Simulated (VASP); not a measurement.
# FeGe₂: crystal structure

FeGe₂, tetragonal, space group I4/mcm (No. 140); a = 6.056 Å and c = 4.963 Å. This is the relaxed structure, by PBEsol+U in VASP.

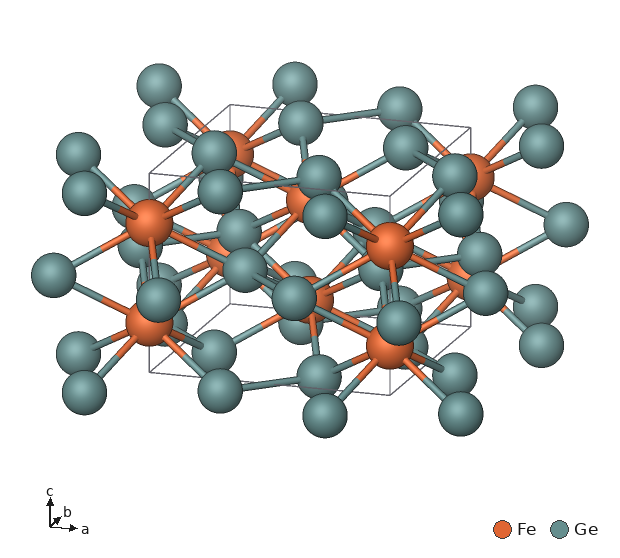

The frame is the conventional cell. Atoms beyond the cell are drawn where they complete the neighbours of those inside.

**By how many Ge atoms is Fe surrounded, and in which shape?** Eight Ge, at the corners of a square antiprism, 2.61 Å away.

**And seen from Ge: to which atoms is it bound?** To four Fe and one Ge.

Cost of the run (VASP, cell relaxation, PBEsol+U, spin-polarised, FeGe2, 12 atoms, k-mesh 5×4×4, cutoff 410 eV): 5.5 min of wall time on 8 MPI ranks of Intel Xeon 6975P-C (Granite Rapids), shared host.
